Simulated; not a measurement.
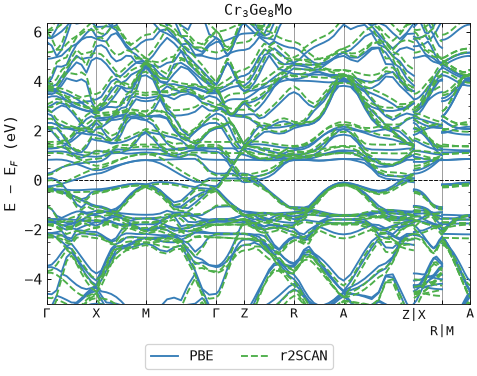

Band structures of Cr3Ge8Mo, space group P4/mmm (No. 123), 12 atoms in the cell, by two methods on the same cell. Each is counted from its own Fermi level.

**What changes from one method to the other?**

Both give a metal. The 10 bands that come within 1 eV of the Fermi level differ by 0.12 eV on average and by 0.27 eV at most (at Γ).

Settings. PBE: DFT PBE, scalar-relativistic, plane waves, PAW, no spin polarisation, 8×8×6 k mesh, 420 eV cutoff, Gaussian smearing of 0.1 eV. r2SCAN: DFT r2SCAN, scalar-relativistic, plane waves, PAW, no spin polarisation, 8×8×6 k mesh, 500 eV cutoff, Gaussian smearing of 0.1 eV.

The run has no spin polarisation, so a magnetic state may lie lower. The structure is an invented one, so it need not be a known or stable phase.

Wall time of the runs with 12 atoms in the input: PBE single point, 66 s; r2SCAN single point, 2 min. They ran on 4 threads of Arm Neoverse V2. The times give a sense of scale, and aren't a controlled comparison. The hosts were shared, so the times are rough. The program was a development build.
